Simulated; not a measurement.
# YZn: single points about a listed cell

How do energy, forces, pressure and gap of YZn change under moves of single atoms, further strains and shifts, other functionals? Each case is one self-consistent run.

Method: DFT PBE, scalar-relativistic, plane waves, PAW.

## Step 1: Starting point

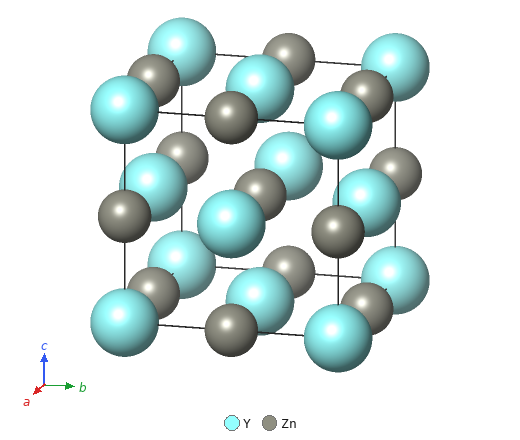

The starting structure, seen slightly off an axis (yttrium light teal, zinc grey). Atoms on the faces are drawn again on the opposite ones. The cell drawn here is the conventional one.

As a file:

```
CELL_PARAMETERS angstrom
0.00000 2.96299 2.96299
2.96299 0.00000 2.96299
2.96299 2.96299 0.00000
ATOMIC_POSITIONS crystal
Y 0.00000 0.00000 0.00000
Zn 0.50000 0.50000 0.50000
```

The structure comes from the Materials Project (structure only).

## Step 2: A distortion of lower symmetry

The change: strain xx, yy, zz, yz, xz, xy = -1.4, +0.5, +2.5, +0.0, -0.7, +0.0 %; atoms moved by 0.15 Å root mean square, at most 0.15 Å.

input.yaml

```yaml
crystal:
  lattice:
    - [-0.0194668246, 2.9769426688, 3.0381579802]
    - [2.9021568769, 0.0, 3.0186911556]
    - [2.9216237015, 2.9769426688, -0.0194668246]
  atoms:
    - { symbol: "Y", position: [0.0253122947, -0.0253122947, 0.0253122947] }
    - { symbol: Zn, position: [0.4746877053, 0.5253122947, 0.4746877053] }
basis:
  ecutwfc: 420
kpoints:
  mp_grid: { grid: [10, 10, 10] }
hamiltonian:
  xc: pbe
scf:
  occupations: { method: gaussian, width: 0.1 }
output:
  forces: true
  stress: true
  eigenvalues: true
```

The run is started by

```
dft run input.yaml --threads 1 --pin off --max-ram 1331MiB --backend cpu --events-out ev --progress --plain --runs-dir out
```

The program printed, shortened:

```text
Warning: RAYON_NUM_THREADS=1 ignored (pool sized by the plan → 1); use --threads N
[...]
Pseudopotentials: kind: paw
Pseudopotential: Y, paw, valence charge 11, recommended cutoff 420 eV (normal), Y.paw
Pseudopotential: Zn, paw, valence charge 12, recommended cutoff 420 eV (normal), Zn.paw
Functional definition: PBE
[...]
Crystal: 2 atoms, lattice volume = 52.847 Å³
Basis set: ecut = 420 eV, 1017 PW (Γ), exchange–correlation on 60×60×60 points (8 copies of the dense FFT grid, shifted against one another)
Bands: 16, of which v1, the nominal top of the filled ones, is band 12 counted from 1 (11 counted from 0)
Symmetry: 2 space group operations
Space group: C2 (ITA 5), of the structure as read, at distance tolerance 3.8e-5 Å
k-points: 282 of 1000 (time reversal used)
[...]
SCF iter   1: F=—  HF=-7167.721044 eV  |F-HF|=—  |Δ(HF+E_count)|=         —  Δρ=2.62e-3  dr2=3.43e-3  ethr=1.77e-3  ⟨swp⟩=5.8  Hψ=22083  notcnv=0
[...]
SCF iter   6: F=-7167.720257 eV  HF=-7167.720257 eV  |F-HF|=2.00e-8  |Δ(HF+E_count)|=   5.56e-7  Δρ=1.29e-5  dr2=7.17e-8  ethr=4.35e-10  ⟨swp⟩=3.6  Hψ=19506  notcnv=0
[...]
SCF converged after 6 iterations
Free energy (F): -7167.720257 eV
[...]
E sigma→0 (E₀):  -7167.714579 eV
Entropy (-TS):   -0.011357 eV (-5.678 meV/atom)
Fermi energy:    8.459324 eV
[...]
--- Forces (eV/Å), atoms counted from 1 ---
  atom   1  Y     -0.00000000    -1.09860812     0.00000000
  atom   2  Zn     0.00000000     1.09859319    -0.00000000
[...]
--- Stress (GPa, compression-positive) ---
        0.625009      -0.000000      -0.073026
       -0.000000       4.096785       0.000000
       -0.073026       0.000000      -4.043130
  P = ⅓ Tr σ = 0.2262 GPa (2.262 kbar)
--- Band table (eV; the first three rows and the last of 282) ---
  k-point 0: bands = ["-34.4690", "-14.4243", "-14.3968", "-14.3826", "1.1920", "1.2638", "1.2673", "1.3143", "1.3438", "2.0898", "9.7924", "10.0519", "10.0997", "10.7152", "11.0736", "13.5241"]
[...]
```

It took 35 s on 1 thread of an x86-64 CPU, shared host; peak memory 0.56 GiB.

## Step 3: Another functional, on a distorted cell: LDA

The change: strain xx, yy, zz, yz, xz, xy = -2.4, -2.4, -2.4, +0.0, +0.0, +0.0 %.

input.yaml

```yaml
crystal:
  lattice:
    - [0.0, 2.8924086497, 2.8924086497]
    - [2.8924086497, 0.0, 2.8924086497]
    - [2.8924086497, 2.8924086497, 0.0]
  atoms:
    - { symbol: "Y", position: [0.0, 0.0, 0.0] }
    - { symbol: Zn, position: [0.5, 0.5, 0.5] }
basis:
  ecutwfc: 420
kpoints:
  mp_grid: { grid: [12, 12, 12] }
hamiltonian:
  xc: lda
scf:
  occupations: { method: gaussian, width: 0.1 }
output:
  forces: true
  stress: true
  eigenvalues: true
```

The run is started by

```
dft run input.yaml --threads 1 --pin off --max-ram 1331MiB --backend cpu --events-out ev --progress --plain --runs-dir out
```

The program printed, shortened:

```text
Warning: RAYON_NUM_THREADS=1 ignored (pool sized by the plan → 1); use --threads N
[...]
Pseudopotentials: kind: paw
Pseudopotential: Y, paw, valence charge 11, recommended cutoff 420 eV (normal), Y.paw
Pseudopotential: Zn, paw, valence charge 12, recommended cutoff 420 eV (normal), Zn.paw
Functional definition: SPW92
[...]
Crystal: 2 atoms, lattice volume = 48.396 Å³
Basis set: ecut = 420 eV, 941 PW (Γ)
Bands: 16, of which v1, the nominal top of the filled ones, is band 12 counted from 1 (11 counted from 0)
Symmetry: 48 space group operations
Space group: Fm-3m (ITA 225), of the structure as read, at distance tolerance 3.6e-5 Å
k-points: 72 of 1728
[...]
SCF iter   1: F=—  HF=-6991.923979 eV  |F-HF|=—  |Δ(HF+E_count)|=         —  Δρ=4.47e-3  dr2=6.20e-3  ethr=1.77e-3  ⟨swp⟩=5.7  Hψ=5607  notcnv=0
[...]
the search or the solves at the SCF's close seem to have found levels that the self-consistency loop had missed (the run counts 1). By its estimate they hold under 1e-12 electrons; where the run keeps them, the occupations were computed again with them
[...]
SCF converged after 8 iterations
Free energy (F): -6991.920925 eV
[...]
E sigma→0 (E₀):  -6991.915336 eV
Entropy (-TS):   -0.011177 eV (-5.588 meV/atom)
Fermi energy:    9.153071 eV
[...]
--- Forces (eV/Å), atoms counted from 1 ---
  atom   1  Y     -0.00000000     0.00000000     0.00000000
  atom   2  Zn     0.00000000    -0.00000000    -0.00000000
[...]
--- Stress (GPa, compression-positive) ---
       -0.835868      -0.000000       0.000000
       -0.000000      -0.835868      -0.000000
       -0.000000       0.000000      -0.835868
  P = ⅓ Tr σ = -0.8359 GPa (-8.359 kbar)
--- Band table (eV; the first three rows and the last of 72) ---
  k-point 0: bands = ["-33.3720", "-13.3453", "-13.3453", "-13.3453", "1.7433", "1.7433", "1.8486", "1.8486", "1.8486", "2.4663", "10.8668", "10.8668", "10.8668", "11.9811", "11.9811", "14.3175"]
[...]
```

It took 7.6 s on 1 thread of an x86-64 CPU, shared host; peak memory 0.37 GiB.

## Step 4: Variant: xc rpbe, dispersion d3bjatm

input.yaml, as its differences from that of step 3:

```diff
@@ -13,3 +13,4 @@
 hamiltonian:
-  xc: lda
+  xc: rpbe
+  dispersion: d3bjatm
 scf:
@@ -18,3 +19,3 @@
   forces: true
+  eigenvalues: true
   stress: true
-  eigenvalues: true
```

The run is started by

```
dft run input.yaml --threads 1 --pin off --max-ram 1331MiB --backend cpu --events-out ev --progress --plain --runs-dir out
```

The program printed, shortened:

```text
Warning: RAYON_NUM_THREADS=1 ignored (pool sized by the plan → 1); use --threads N
[...]
Pseudopotentials: kind: paw
Pseudopotential: Y, paw, valence charge 11, recommended cutoff 420 eV (normal), Y.paw
Pseudopotential: Zn, paw, valence charge 12, recommended cutoff 420 eV (normal), Zn.paw
Functional definition: RPBE
[...]
Crystal: 2 atoms, lattice volume = 48.396 Å³
Basis set: ecut = 420 eV, 941 PW (Γ), exchange–correlation on 60×60×60 points (8 copies of the dense FFT grid, shifted against one another)
Bands: 16, of which v1, the nominal top of the filled ones, is band 12 counted from 1 (11 counted from 0)
Symmetry: 48 space group operations
Space group: Fm-3m (ITA 225), of the structure as read, at distance tolerance 3.6e-5 Å
k-points: 72 of 1728
[...]
SCF iter   1: F=—  HF=-7183.927800 eV  |F-HF|=—  |Δ(HF+E_count)|=         —  Δρ=5.79e-3  dr2=9.33e-3  ethr=1.77e-3  ⟨swp⟩=5.7  Hψ=5586  notcnv=0
[...]
SCF iter   7: F=-7183.926412 eV  HF=-7183.926412 eV  |F-HF|=1.22e-9  |Δ(HF+E_count)|=   1.80e-8  Δρ=3.09e-6  dr2=4.26e-9  ethr=4.35e-10  ⟨swp⟩=5.4  Hψ=4773  notcnv=0
[...]
SCF converged after 7 iterations
Free energy (F): -7183.926412 eV
[...]
E sigma→0 (E₀):  -7183.921276 eV
Entropy (-TS):   -0.010272 eV (-5.136 meV/atom)
Fermi energy:    9.580672 eV
[...]
--- Forces (eV/Å), atoms counted from 1 ---
  atom   1  Y     -0.00000000    -0.00000000     0.00000000
  atom   2  Zn     0.00000000    -0.00000000    -0.00000000
[...]
--- Stress (GPa, compression-positive) ---
      -10.994314      -0.000000      -0.000000
       -0.000000     -10.994314       0.000000
       -0.000000      -0.000000     -10.994314
  P = ⅓ Tr σ = -10.9943 GPa (-109.943 kbar)
--- Band table (eV; the first three rows and the last of 72) ---
  k-point 0: bands = ["-33.1269", "-13.0596", "-13.0596", "-13.0596", "2.2585", "2.2585", "2.3551", "2.3551", "2.3551", "2.9259", "11.3189", "11.3189", "11.3189", "12.4419", "12.4419", "14.8336"]
[...]
```

Wall time 6 s (1 thread of an x86-64 CPU, shared host); peak memory 0.38 GiB.

| run | ending | energy change | pressure (GPa) | gap (eV) | force (eV/Å) | cycles | time |
| --- | --- | --- | --- | --- | --- | --- | --- |
| step 3 | converged | - | -0.8 | 0.00 | 0.00 | 8 | 7.6 s |
| variant | converged | not comparable | -11.0 | 0.00 | 0.00 | 7 | 6 s |

Total energies don't compare across a change of functional; the pressure goes from -0.8 to -11.0 GPa. The dispersion term changed too.

## Step 5: A distortion that keeps the symmetry

Against the listed cell: strain xx, yy, zz, yz, xz, xy = +4.7, +4.7, +4.7, +0.0, +0.0, +0.0 %.

input.yaml

```yaml
crystal:
  lattice:
    - [0.0, 3.1009436747, 3.1009436747]
    - [3.1009436747, 0.0, 3.1009436747]
    - [3.1009436747, 3.1009436747, 0.0]
  atoms:
    - { symbol: "Y", position: [0.0, 0.0, 0.0] }
    - { symbol: Zn, position: [0.5, 0.5, 0.5] }
basis:
  ecutwfc: 420
kpoints:
  mp_grid: { grid: [12, 12, 12] }
hamiltonian:
  xc: pbe
scf:
  occupations: { method: gaussian, width: 0.1 }
output:
  forces: true
  stress: true
  eigenvalues: true
  write_density: true
  write_potential: true
  elf: true
  volumetric_format: npy
```

The run is started by

```
dft run input.yaml --threads 1 --pin off --max-ram 1331MiB --backend cpu --events-out ev --progress --plain --runs-dir out
```

The program printed, shortened:

```text
Warning: RAYON_NUM_THREADS=1 ignored (pool sized by the plan → 1); use --threads N
[...]
Pseudopotentials: kind: paw
Pseudopotential: Y, paw, valence charge 11, recommended cutoff 420 eV (normal), Y.paw
Pseudopotential: Zn, paw, valence charge 12, recommended cutoff 420 eV (normal), Zn.paw
Functional definition: PBE
[...]
Crystal: 2 atoms, lattice volume = 59.636 Å³
Basis set: ecut = 420 eV, 1211 PW (Γ), exchange–correlation on 60×60×60 points (8 copies of the dense FFT grid, shifted against one another)
Bands: 16, of which v1, the nominal top of the filled ones, is band 12 counted from 1 (11 counted from 0)
Symmetry: 48 space group operations
Space group: Fm-3m (ITA 225), of the structure as read, at distance tolerance 3.9e-5 Å
k-points: 72 of 1728
[...]
SCF iter   1: F=—  HF=-7167.740092 eV  |F-HF|=—  |Δ(HF+E_count)|=         —  Δρ=2.74e-3  dr2=4.17e-3  ethr=1.77e-3  ⟨swp⟩=5.6  Hψ=5372  notcnv=0
[...]
the search or the solves at the SCF's close seem to have found levels that the self-consistency loop had missed (the run counts 1). By its estimate they hold under 1e-12 electrons; where the run keeps them, the occupations were computed again with them
[...]
SCF converged after 6 iterations
Free energy (F): -7167.739514 eV
[...]
E sigma→0 (E₀):  -7167.733593 eV
Entropy (-TS):   -0.011843 eV (-5.922 meV/atom)
Fermi energy:    7.282255 eV
[...]
--- Forces (eV/Å), atoms counted from 1 ---
  atom   1  Y     -0.00000000     0.00000000    -0.00000000
  atom   2  Zn     0.00000000    -0.00000000    -0.00000000
[...]
--- Stress (GPa, compression-positive) ---
       -5.482993       0.000000       0.000000
        0.000000      -5.482993      -0.000000
       -0.000000       0.000000      -5.482993
  P = ⅓ Tr σ = -5.4830 GPa (-54.830 kbar)
--- Band table (eV; the first three rows and the last of 72) ---
  k-point 0: bands = ["-36.1414", "-16.0422", "-16.0422", "-16.0422", "0.2429", "0.2429", "0.3140", "0.3140", "0.3140", "1.2151", "8.6927", "8.6927", "8.6927", "9.4839", "9.4839", "11.7133"]
[...]
```

Wall time 9.5 s (1 thread of an x86-64 CPU, shared host); peak memory 0.38 GiB.

Axes a, b and c in the maps are those of this run's conventional cell (a, b, c = 6.202, 6.202, 6.202 Å).

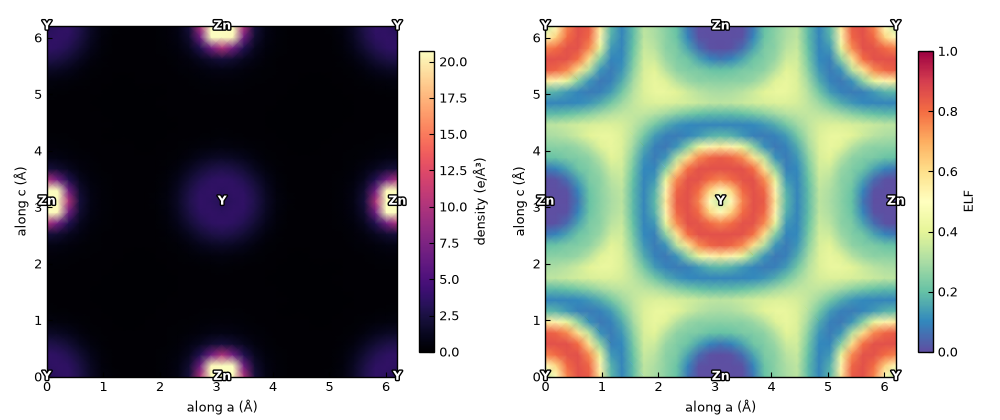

Density (left) and ELF (right) in a lattice plane of the grid's cell (edges 6.20 and 6.20 Å, at 0.000 of the third edge), which holds Y and Zn. Only atoms in the plane are labelled; the density scale stops at 20.72 e/Å³. Both are smooth fields of the valence electrons: close to the nuclei they are not physical.

## Step 6: Changed: mp_grid.shift [0.5, 0.5, 0.5], preconditioner ldos

input.yaml

```yaml
crystal:
  lattice:
    - [0.0, 3.1009436747, 3.1009436747]
    - [3.1009436747, 0.0, 3.1009436747]
    - [3.1009436747, 3.1009436747, 0.0]
  atoms:
    - { symbol: "Y", position: [0.0, 0.0, 0.0] }
    - { symbol: Zn, position: [0.5, 0.5, 0.5] }
basis:
  ecutwfc: 420
kpoints:
  mp_grid: { grid: [12, 12, 12], shift: [0.5, 0.5, 0.5] }
hamiltonian:
  xc: pbe
scf:
  occupations: { method: gaussian, width: 0.1 }
  mixing: { preconditioner: ldos }
output:
  forces: true
  eigenvalues: true
  stress: true
```

The run is started by

```
dft run input.yaml --threads 1 --pin off --max-ram 1331MiB --backend cpu --events-out ev --progress --plain --runs-dir out
```

The program printed, shortened:

```text
Warning: crystal.symmetry: narrowed to the stabiliser of the k-point mesh — unitary ops 48 → 12; excluded 36 operations that carry a point of the 12×12×12 mesh (shift [0.5, 0.5, 0.5]) off the mesh (the run samples exactly the mesh kpoints.mp_grid names, as under crystal.symmetry.detect: [...]
Warning: RAYON_NUM_THREADS=1 ignored (pool sized by the plan → 1); use --threads N
[...]
Pseudopotentials: kind: paw
Pseudopotential: Y, paw, valence charge 11, recommended cutoff 420 eV (normal), Y.paw
Pseudopotential: Zn, paw, valence charge 12, recommended cutoff 420 eV (normal), Zn.paw
Functional definition: PBE
[...]
Crystal: 2 atoms, lattice volume = 59.636 Å³
Basis set: ecut = 420 eV, 1211 PW (Γ), exchange–correlation on 60×60×60 points (8 copies of the dense FFT grid, shifted against one another)
Bands: 16, of which v1, the nominal top of the filled ones, is band 12 counted from 1 (11 counted from 0)
Symmetry: 12 space group operations
k-points: 182 of 1728
[...]
SCF iter   1: F=—  HF=-7167.740106 eV  |F-HF|=—  |Δ(HF+E_count)|=         —  Δρ=2.75e-3  dr2=4.23e-3  ethr=1.77e-3  ⟨swp⟩=5.7  Hψ=13631  notcnv=0
[...]
SCF iter   7: F=-7167.739529 eV  HF=-7167.739529 eV  |F-HF|=1.30e-8  |Δ(HF+E_count)|=   4.91e-8  Δρ=4.48e-6  dr2=1.25e-8  ethr=4.35e-10  ⟨swp⟩=5.3  Hψ=11618  notcnv=0
[...]
SCF converged after 7 iterations
Free energy (F): -7167.739529 eV
[...]
E sigma→0 (E₀):  -7167.733703 eV
Entropy (-TS):   -0.011651 eV (-5.826 meV/atom)
Fermi energy:    7.274771 eV
[...]
--- Forces (eV/Å), atoms counted from 1 ---
  atom   1  Y      0.00000000    -0.00000000    -0.00000000
  atom   2  Zn     0.00000000     0.00000000     0.00000000
[...]
--- Stress (GPa, compression-positive) ---
       -5.479304      -0.005617      -0.005617
       -0.005617      -5.479304      -0.005617
       -0.005617      -0.005617      -5.479304
  P = ⅓ Tr σ = -5.4793 GPa (-54.793 kbar)
--- Band table (eV; the first three rows and the last of 182) ---
  k-point 0: bands = ["-36.1419", "-16.0436", "-16.0432", "-16.0432", "0.2442", "0.2442", "0.3143", "0.3150", "0.3150", "1.2382", "8.6438", "8.6958", "8.6958", "9.4254", "9.4254", "11.6135"]
[...]
```

Wall time 17 s (1 thread of an x86-64 CPU, shared host); peak memory 0.46 GiB.

| run | ending | energy change | pressure (GPa) | gap (eV) | force (eV/Å) | cycles | time |
| --- | --- | --- | --- | --- | --- | --- | --- |
| step 5 | converged | 0 | -5.5 | 0.00 | 0.00 | 6 | 9.5 s |
| variant | converged | 0.0 meV/atom | -5.5 | 0.00 | 0.00 | 7 | 17 s |

Changing the k-point mesh and mixing leaves the energy as it was (0.0 meV/atom).

## Step 7: One atom moved

What differs from the listed cell: atom 2 (Zn) moved by 0.23 Å.

input.yaml

```yaml
crystal:
  lattice:
    - [0.0, 2.962987, 2.962987]
    - [2.962987, 0.0, 2.962987]
    - [2.962987, 2.962987, 0.0]
  atoms:
    - { symbol: "Y", position: [0.0, 0.0, 0.0] }
    - { symbol: Zn, position: [0.537968442, 0.462031558, 0.537968442] }
basis:
  ecutwfc: 420
kpoints:
  mp_grid: { grid: [10, 10, 10] }
hamiltonian:
  xc: pbe
scf:
  occupations: { method: gaussian, width: 0.1 }
output:
  forces: true
  stress: true
  eigenvalues: true
  populations: true
  write_density: true
  write_potential: true
  elf: true
  volumetric_format: npy
```

The run is started by

```
dft run input.yaml --threads 1 --pin off --max-ram 1331MiB --backend cpu --events-out ev --progress --plain --runs-dir out
```

The program printed, shortened:

```text
Warning: RAYON_NUM_THREADS=1 ignored (pool sized by the plan → 1); use --threads N
[...]
Pseudopotentials: kind: paw
Pseudopotential: Y, paw, valence charge 11, recommended cutoff 420 eV (normal), Y.paw
Pseudopotential: Zn, paw, valence charge 12, recommended cutoff 420 eV (normal), Zn.paw
Functional definition: PBE
[...]
Crystal: 2 atoms, lattice volume = 52.026 Å³
Basis set: ecut = 420 eV, 965 PW (Γ), exchange–correlation on 60×60×60 points (8 copies of the dense FFT grid, shifted against one another)
Bands: 16, of which v1, the nominal top of the filled ones, is band 12 counted from 1 (11 counted from 0)
Symmetry: 8 space group operations
Space group: I4mm (ITA 107), of the structure as read, at distance tolerance 3.7e-5 Å
k-points: 102 of 1000 (time reversal used)
[...]
SCF converged after 6 iterations
Free energy (F): -7167.805368 eV
[...]
E sigma→0 (E₀):  -7167.800114 eV
Entropy (-TS):   -0.010508 eV (-5.254 meV/atom)
Fermi energy:    8.647023 eV
[...]
--- Forces (eV/Å), atoms counted from 1 ---
  atom   1  Y     -0.00000000     0.78439672     0.00000000
  atom   2  Zn     0.00000000    -0.78442038     0.00000000
[...]
--- Stress (GPa, compression-positive) ---
       -0.725390       0.000000       0.000000
        0.000000       2.742270       0.000000
        0.000000       0.000000      -0.725390
  P = ⅓ Tr σ = 0.4305 GPa (4.305 kbar)
--- Band table (eV; the first three rows and the last of 102) ---
  k-point 0: bands = ["-34.2524", "-14.1961", "-14.1747", "-14.1747", "1.3921", "1.4282", "1.4825", "1.4825", "1.5140", "2.2064", "10.1817", "10.1817", "10.2842", "11.0741", "11.2880", "13.7438"]
[...]
--- Löwdin populations: 2 sites ---
  site symbol       q [e]
     0      Y     11.3818
     1     Zn     11.1651
  spilling = 0.019700 (of n_electrons = 23.000000)
```

It took 17 s on 1 thread of an x86-64 CPU, shared host; peak memory 0.41 GiB.

Per atom:

```csv
atom,Löwdin electrons
Y1,11.38
Zn2,11.17
```

The Löwdin counts miss 0.45 of the 23 electrons, which the atomic orbitals do not span, so they are no charges.

Axes a, b and c in the maps are those of this run's conventional cell (a, b, c = 4.190, 4.190, 5.926 Å).

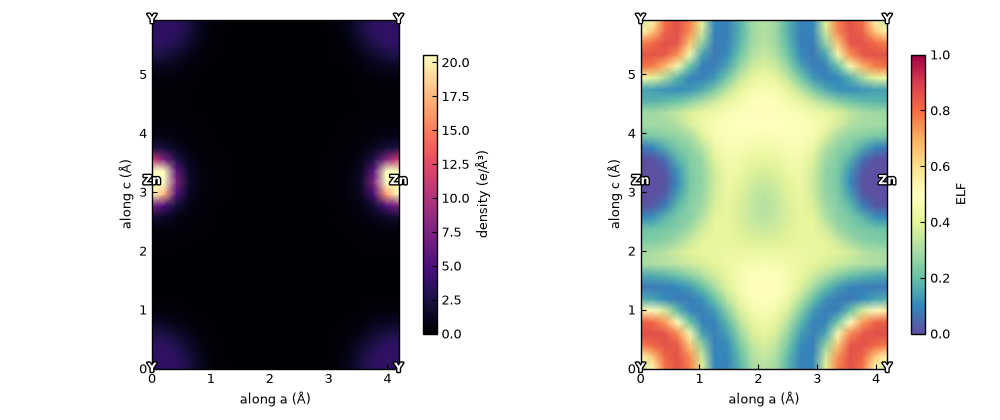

Density (left) and ELF (right) in a lattice plane of the grid's cell (edges 4.19 and 5.93 Å, at 0.000 of the third edge), which holds Y and Zn. Only atoms in the plane are labelled; the density scale stops at 20.57 e/Å³. Both are smooth fields of the valence electrons: close to the nuclei they are not physical.

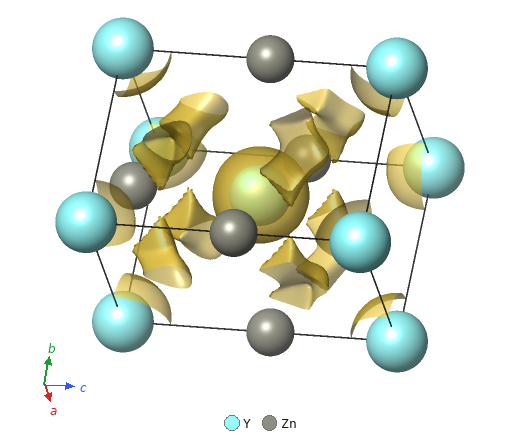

Surface of ELF = 0.45, drawn in one cell.

Outside the cores ELF peaks at 0.51 between the atoms, 2.4 Å from Zn.

(Part 1 of 2 ends here.)
